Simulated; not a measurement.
# Pb on the Ge site in Ge₃N₄: how the atoms around it move

Pb on the Ge site in Ge₃N₄, a crystal with space group P6₃/m: neutral, in a supercell of 56 atoms. The atoms were relaxed with PBEsol.

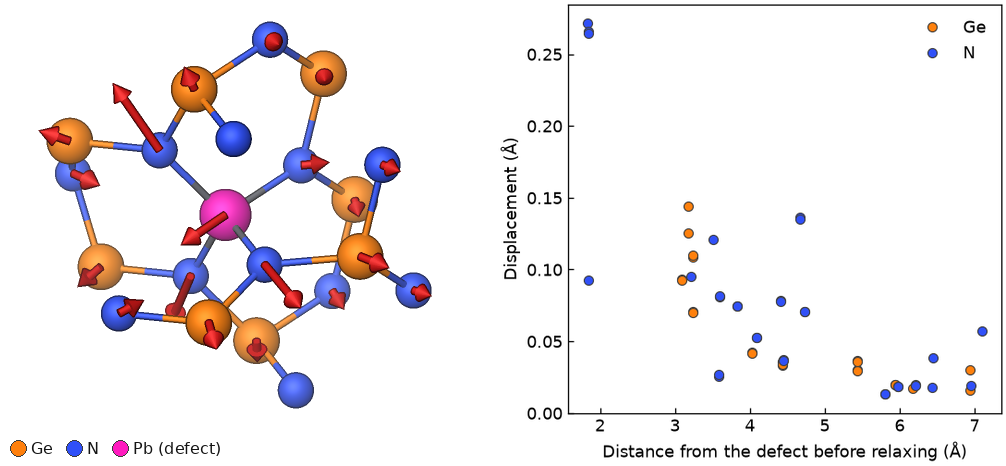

Left: the surroundings of the defect before relaxing, with arrows 6 times as long as the displacements. Right: how far each other atom moves.

The nearest neighbours of the Pb atom are four N. Their distance from it grows from 1.84 to 2.07 Å on average. Pb itself leaves the site's centre by 0.19 Å. The largest displacement of another atom is 0.27 Å; beyond 4.0 Å, half the shortest distance between a defect and its periodic image, no atom moves by more than 0.14 Å.

Run time: 87 s on 4 threads of Arm Neoverse V1, shared host (relaxation of atoms, PBEsol, Ge23PbN32, 56 atoms, k-mesh 1×1×1, cutoff 420 eV).
